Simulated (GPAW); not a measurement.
# AgO (C2/c): the O K absorption edge

Aim: the dependence of the O K near-edge features of AgO (C2/c) on volume.

Program: GPAW 26.7.0. Level of theory: X-ray absorption from dipole matrix elements to empty bands, plane-wave PAW LDA. Results are calculated unless marked as measured.

## 1. Starting point

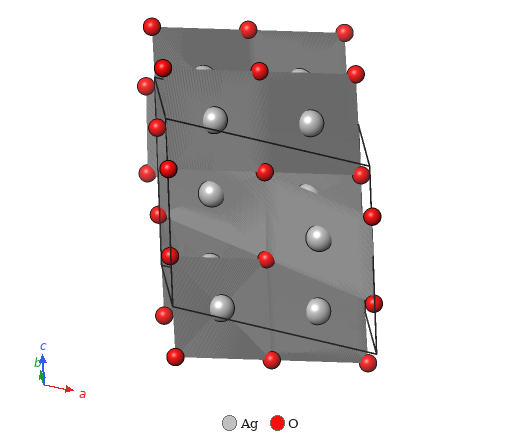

The cell as given, slightly off an axis (silver light grey, oxygen red). 1×2×1 cells are drawn. This picture shows the conventional cell, with its axes. Some periodic images of atoms are drawn too.

Structure file:

```cif
data_structure
_symmetry_space_group_name_H-M 'C2/c'
_symmetry_Int_Tables_number 15
_cell_length_a 5.8520
_cell_length_b 3.4780
_cell_length_c 5.4950
_cell_angle_alpha 90.000
_cell_angle_beta 107.500
_cell_angle_gamma 90.000
_cell_volume 106.66
loop_
_atom_site_label
_atom_site_type_symbol
_atom_site_symmetry_multiplicity
_atom_site_Wyckoff_symbol
_atom_site_fract_x
_atom_site_fract_y
_atom_site_fract_z
_atom_site_occupancy
Ag1 Ag 4 c 0.25000 0.75000 0.50000 1
O1 O 4 e 0.50000 0.41600 0.75000 1
```

## 2. Ground state of the crystal

The ground state comes first: it tells whether the system has a gap, which decides how the excited electron is treated.

scf.py reads:

```python
import numpy as np
from ase import Atoms
from ase.parallel import parprint, paropen
from gpaw import GPAW, PW, FermiDirac, Mixer, MixerDif, setup_paths
from gpaw.test import gen
setup_paths.insert(0, '.')
gen('O', name='nch1s', xcname='LDA', corehole=(1, 0, 0), write_xml=True)
from gpaw.mpi import world
world.barrier()

atoms = Atoms('Ag2O2',
    cell=[[2.926, -1.739, 0],
     [2.926, 1.739, 0],
     [-1.65237837, 0, 5.24067464]],
    scaled_positions=[[0.5, 0, 0.5],
     [0, 0.5, 0],
     [0.084, 0.916, 0.75],
     [0.916, 0.084, 0.25]],
    pbc=True)
atoms.calc = calc = GPAW(legacy_gpaw=True, mode=PW(500), xc='LDA', setups={2: 'nch1s'},
    kpts={'size': (8, 8, 5), 'gamma': True}, occupations=FermiDirac(0.05),
    charge=0, mixer=Mixer(0.1, 5, 50), maxiter=150,
    convergence={'density': 0.0001}, txt='scf.txt')
energy = atoms.get_potential_energy() + calc.get_reference_energy()
ef = calc.get_fermi_level()
out = dict(energy=energy, fermi=ef, forces=atoms.get_forces().tolist())
parprint(f'all-electron energy {energy:.4f} eV, Fermi level {ef:.4f} eV')
ev = np.array([[calc.get_eigenvalues(k, s) for k in range(len(calc.get_ibz_k_points()))] for s in range(calc.get_number_of_spins())])
out['homo'], out['lumo'], out['counts'] = ev[ev < ef].max(), ev[ev > ef].min(), sorted(set((ev < ef).sum((0, 2)).tolist()))
out['filled'] = (ev[:, 0] < ef).sum(1).tolist()
import json
with paropen('out.json', 'w') as f:
    json.dump(out, f)
```

Started as:

```console
OMP_NUM_THREADS=1 mpirun -n 2 gpaw python scf.py
```

Numbers of over 12 decimals in the logs are rounded to 6 here.

Log:

```text
Input parameters:
  convergence: {density: 0.0001}
  kpts: {gamma: True,
         size: (8, 8, 5)}
  maxiter: 150
  mixer: {backend: pulay,
          beta: 0.1,
          method: separate,
          nmaxold: 5,
          weight: 50}
  mode: {ecut: 500.0,
         name: pw}
  occupations: {fixmagmom: False,
                name: fermi-dirac,
                width: 0.05}
  setups: {2: nch1s}

Initialize ...

[... PAW data sets ...]

Reference energy: -292984.880644  # eV

Spin-paired calculation

[... convergence settings ...]
Symmetries present (total): 1
  [... symmetry matrices ...]

320 k-points: 8 x 8 x 5 Monkhorst-Pack grid + [1/16,1/16,0.000000]
162 k-points in the irreducible part of the Brillouin zone
       k-points in crystal coordinates                weights
   0:     0.00000000    0.00000000    0.00000000          1/320
   1:     0.00000000    0.00000000    0.20000000          2/320
   2:     0.00000000    0.00000000    0.40000000          2/320
   3:     0.00000000    0.12500000   -0.40000000          2/320
   4:     0.00000000    0.12500000   -0.20000000          2/320
   5:     0.00000000    0.12500000    0.00000000          2/320
   6:     0.00000000    0.12500000    0.20000000          2/320
   7:     0.00000000    0.12500000    0.40000000          2/320
   8:     0.00000000    0.25000000   -0.40000000          2/320
   9:     0.00000000    0.25000000   -0.20000000          2/320
          ...
 161:     0.50000000    0.50000000    0.40000000          2/320

Wave functions: Plane wave expansion
  Cutoff energy: 500.000 eV
  Number of coefficients (min, max): 1340, 1375
  Pulay-stress correction: 0.000000 eV/Ang^3 (de/decut=0.000000)
  Using FFTW library
  Wavefunction extrapolation:
    Improved wavefunction reuse through dual PAW basis

Occupation numbers: Fermi-Dirac:
  width: 0.0500  # eV

Eigensolver
   Davidson(niter=2)

Densities:
  Coarse grid: 18*18*30 grid
  Fine grid: 36*36*60 grid
  Total Charge: 0.000000

Density mixing:
  Method: separate
  Backend: pulay
  Linear mixing parameter: 0.1
  old densities: 5
  Width of damping distribution: 1.1
  Damping of long wavelength oscillations: 50

[... Hamiltonian set-up ...]
Number of atoms: 4
Number of atomic orbitals: 32
Number of bands in calculation: 32
Number of valence electrons: 46
Bands to converge: occupied

... initialized

Initializing position-dependent things.

Density initialized from atomic densities
Creating initial wave functions:
  32 bands from LCAO basis set

           O

       Ag

          AO

Atomic positions and initial magnetic moments

Positions:
   0 Ag     0.636811   -0.869500    2.620337    ( 0.0000,  0.0000,  0.0000)
   1 Ag     1.463000    0.869500    0.000000    ( 0.0000,  0.0000,  0.0000)
   2 O      1.686716    1.446848    3.930506    ( 0.0000,  0.0000,  0.0000)
   3 O      2.512905   -1.446848    1.310169    ( 0.0000,  0.0000,  0.0000)

Unit cell:
           periodic     x           y           z      points  spacing
  1. axis:    yes    2.926000   -1.739000    0.000000    18     0.1640
  2. axis:    yes    2.926000    1.739000    0.000000    18     0.1640
  3. axis:    yes   -1.652378    0.000000    5.240675    30     0.1747

  Lengths:   3.403762   3.403762   5.495000
  Angles:  104.980948 104.980948  61.448295

Effective grid spacing dv^(1/3) = 0.1764

iter:   1   -22.741546
iter:   2   -20.210588   -1.73  -1.26
iter:   3   -19.010060   -1.69  -1.41
iter:   4   -18.971454   -2.99  -1.69
iter:   5   -18.889880   -2.96  -1.87
iter:   6   -18.886884   -3.68  -2.52
iter:   7   -18.886448c  -4.43  -2.90
iter:   8   -18.886139c  -4.95  -3.22
iter:   9   -18.886047c  -5.63  -3.42
iter:  10   -18.886047c  -7.41c -4.00c

Converged after 10 iterations.

Dipole moment: (-0.000000, -0.000000, 0.000000) |e|*Ang

Energy contributions relative to reference atoms: (reference = -292984.880644)

Kinetic:         +4.005124
Potential:       -6.625583
External:        +0.000000
XC:             -16.382430
Entropy (-ST):   -0.015735
Local:           +0.124710
SIC:             +0.000000
--------------------------
Free energy:    -18.893914
Extrapolated:   -18.886047

Showing only first 2 kpts
 Kpt  Band  Eigenvalues  Occupancy
  0    21      4.00907    2.00000
  0    22      5.01101    1.99809
  0    23      6.36319    0.00000
  0    24      7.01067    0.00000

  1    21      3.77953    2.00000
  1    22      5.31169    1.43768
  1    23      6.18694    0.00000
  1    24      7.35000    0.00000

Fermi level: 5.35862

No gap
No difference between direct/indirect transitions

Forces in eV/Ang:
  0 Ag   -0.00000    0.00000   -0.00000
  1 Ag    0.00000    0.00000    0.00000
  2 O    -0.00000   -0.24398    0.00000
  3 O     0.00000    0.24398   -0.00000
Scalar-relativistic atomic LDA calculation for O (Oxygen, Z=8)
Core hole in 1s state (1s occupation: 2.0)
300 radial gridpoints.
|------------------------------------------------|
|------------------------------------------------|
[... the atom generator's iteration count ...]

Energy contributions:
-------------------------
Kinetic:      +74.266897
XC:            -7.772280
Potential:   -141.018865
-------------------------
Total:        -74.524248

state      eigenvalue         ekin         rmax
-----------------------------------------------
1s^2.0 :   -18.772897    28.821965        0.130
2s^2.0 :    -0.872866     3.204810        0.874
2p^4.0 :    -0.337925     2.553337        0.813
-----------------------------------------------
(units: Bohr and Hartree)

Generating PAW setup
Kinetic energy of the core from tauc = 57.689706
Cutoffs:
rc(s)=1.300
rc(p)=1.130
rc(d)=1.170
rc(vbar)=1.300
rc(comp)=1.260
rc(nct)=1.300

Kinetic energy of the core states: 57.643930
Charge: 0.0
Core electrons: 2.0
Valence electrons: 6.0
Pseudo-core charge: 0.000776
Shape function alpha=6.299
Pseudo-electron charge 5.666261
state    eigenvalue         norm
--------------------------------
2s(2) :    -0.872866     1.079797
*s    :     0.127134
2p(4) :    -0.337925     0.876472
*p    :     0.662075
*d    :     0.000000
--------------------------------

Diagonalizing with gridspacing h=0.050

state   all-electron     PAW
-------------------------------
2s:      -0.872866    -0.873954
2p:      -0.337925    -0.341740
*d:                    0.050276
*f:                    0.077289
-------------------------------
all-electron energy -293003.7667 eV, Fermi level 5.3586 eV
```

Run time: 47 s. Hardware: 2 MPI ranks of Arm Neoverse V2, shared host; peak memory 0.27 GiB.

The mesh shows no gap, so the system is treated as a metal and the core electron is put at the Fermi level (neutral cell).

## 3. Reference energy of the supercell

The photon energy needs a difference of total energies, so the cell and mesh of the coming hole run are first run without a hole.

Changes to scf.py since step 2:

```diff
@@ -10,13 +10,21 @@
 
-atoms = Atoms('Ag2O2',
-    cell=[[2.926, -1.739, 0],
-     [2.926, 1.739, 0],
-     [-1.65237837, 0, 5.24067464]],
-    scaled_positions=[[0.5, 0, 0.5],
-     [0, 0.5, 0],
-     [0.084, 0.916, 0.75],
-     [0.916, 0.084, 0.25]],
+atoms = Atoms('Ag6O6',
+    cell=[[-1.65237837, 0, 5.24067464],
+     [5.852, 0, 0],
+     [2.926, 5.217, 0]],
+    scaled_positions=[[0.5, 0.33333333, 0.83333333],
+     [0.5, 0.66666667, 0.16666667],
+     [0.5, 0, 0.5],
+     [0, 0.16666667, 0.16666667],
+     [0, 0.5, 0.5],
+     [0, 0.83333333, 0.83333333],
+     [0.75, 0.36133333, 0.27733333],
+     [0.75, 0.69466667, 0.61066667],
+     [0.75, 0.028, 0.944],
+     [0.25, 0.63866667, 0.72266667],
+     [0.25, 0.972, 0.056],
+     [0.25, 0.30533333, 0.38933333]],
     pbc=True)
-atoms.calc = calc = GPAW(legacy_gpaw=True, mode=PW(500), xc='LDA', setups={2: 'nch1s'},
-    kpts={'size': (8, 8, 5), 'gamma': True}, occupations=FermiDirac(0.05),
+atoms.calc = calc = GPAW(legacy_gpaw=True, mode=PW(500), xc='LDA', setups={6: 'nch1s'},
+    kpts={'size': (3, 4, 4), 'gamma': True}, occupations=FermiDirac(0.1),
     charge=0, mixer=Mixer(0.1, 5, 50), maxiter=150,
```

Log:

```text
Input parameters:
  convergence: {density: 0.0001}
  kpts: {gamma: True,
         size: (3, 4, 4)}
  maxiter: 150
  mixer: {backend: pulay,
          beta: 0.1,
          method: separate,
          nmaxold: 5,
          weight: 50}
  mode: {ecut: 500.0,
         name: pw}
  occupations: {fixmagmom: False,
                name: fermi-dirac,
                width: 0.1}
  setups: {6: nch1s}

Initialize ...

[...]
2s(2) :    -0.872866     1.079797
*s    :     0.127134
2p(4) :    -0.337925     0.876472
*p    :     0.662075
*d    :     0.000000
--------------------------------

Diagonalizing with gridspacing h=0.050

state   all-electron     PAW
-------------------------------
2s:      -0.872866    -0.873954
2p:      -0.337925    -0.341740
*d:                    0.050276
*f:                    0.077289
-------------------------------
all-electron energy -879011.2497 eV, Fermi level 5.3565 eV
[key lines of the parts left out:]
Converged after 11 iterations.
Dipole moment: (-0.000000, -0.000000, 0.000000) |e|*Ang
Free energy:    -56.717471
Fermi level: 5.35651
```

Wall time 85 s (2 MPI ranks); peak memory 0.37 GiB; 2.8 min of CPU time.

Reference energy: -879011.250 eV with the cores included.

(Part 1 of 3 ends here.)

[Banner, clock and machine lines of the logs are left out without a mark of their own.]

[Logs are printed without paths, hosts, clocks, repeated set-up lines and the standing remarks that a program may print on its own settings, such as how far it seeks lower states.]

[Hosts, paths, dates, database ids (printed as entryN), source tags and the programs' standing remarks are cut or masked in the printed files.]

[Lists of maxima count a maximum above −3 eV only where it reaches 4 % of the highest in the window and stands out from its surroundings by 2 % of it (1.5 % where it reaches 55 %); shoulders and weaker maxima are passed over, and of the rest the first, up to two pre-edge ones and the few strongest are named.]
